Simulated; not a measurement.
Run report: CH₃BO₃, single-point calculation

System: CH₃BO₃, SMILES O=CB(O)O.
Method: RHF-MP2, frozen core/def2-QZVPP.

The geometry comes from this level: PBE0-D4/def2-TZVP.

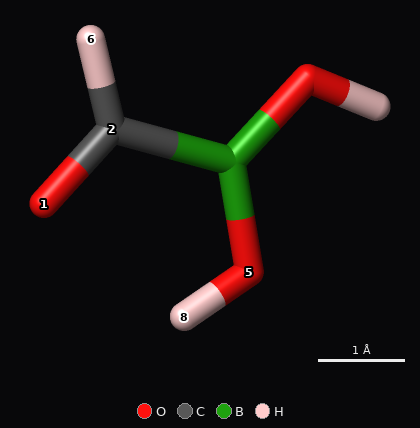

*The structure as given in the input (stick view, seen at a tilt; atoms are numbered from 1 in the order of the input).*

Bond lengths as drawn: B–C 1.61 Å, B–O 1.35 Å, C–H 1.11 Å, C–O 1.21 Å and H–O 0.96 to 0.97 Å.

### The input
```yaml
crystal:
  periodic: [false, false, false]
  atoms:
    - {symbol: O, position_ang: [-0.732410, 0.485232, 1.820767]}
    - {symbol: C, position_ang: [0.128531, 0.688785, 0.992622]}
    - {symbol: B, position_ang: [0.106043, -0.151492, -0.375411]}
    - {symbol: O, position_ang: [1.060301, 0.065439, -1.307668]}
    - {symbol: O, position_ang: [-0.885645, -1.055568, -0.535930]}
    - {symbol: H, position_ang: [0.912718, 1.449509, 1.195977]}
    - {symbol: H, position_ang: [0.959822, -0.486400, -2.089533]}
    - {symbol: H, position_ang: [-1.457158, -1.052607, 0.243375]}
basis:
  gaussian: {orbitals: "def2-QZVPP.json"}
correlation: {method: mp2}
```

Run on 2 threads of Intel Xeon, 11 GiB of memory available, shared host.

Command:
```bash
dft run in.yaml --threads 2 --pin off --events-out ev --progress --plain --max-ram 4352MiB
```

### The program's output
```
Functional definition: HF
  name "HF"
  cite "Fock, Z. Phys. 61, 126 (1930) doi:10.1007/BF01340294"
  parent pbe
  exchange = exact_x
  correlation = 0
2332 factors; integrals over basis functions are off by at most 1.0e-3 eV
mean field evaluation 1: about -7862.5943 eV, gradient 5.2e1 eV
mean field evaluation 2: about -7862.6962 eV, gradient 5.2e1 eV
mean field evaluation 4: about -7867.5631 eV, gradient 4.4e0 eV
mean field evaluation 8: about -7867.6322 eV, gradient 4.6e-1 eV
mean field evaluation 16: about -7867.6338 eV, gradient 1.1e-6 eV
mean field -7867.63378704 eV, -289.1302088001 hartree, gradient 1.1e-6 eV, S^2 0.000000; 0 other end points of the search recorded, 0 dependent functions left out
5 core orbitals not correlated: weight in the atoms' cores, before any rotation towards them, 1.000 or more for the frozen orbitals, at most 0.000 for the correlated occupied ones
reference -7867.63378704 eV, -289.1302088001 hartree; 14, 14 occupied and 356, 356 virtual orbitals, 2332 factors
second order -27.95197079 eV of doubles, -0.00000000 eV of singles
Total energy: -7895.58575783 eV, -290.1574247799 hartree
```

### Results in brief

- outcome: converged
- total energy: −7895.5858 eV
- mean-field energy: −7867.6338 eV
- SCF solution under orbital rotations: stable
- wall time: 13 s (CPU time 24 s)
- peak memory: 1.7 GiB
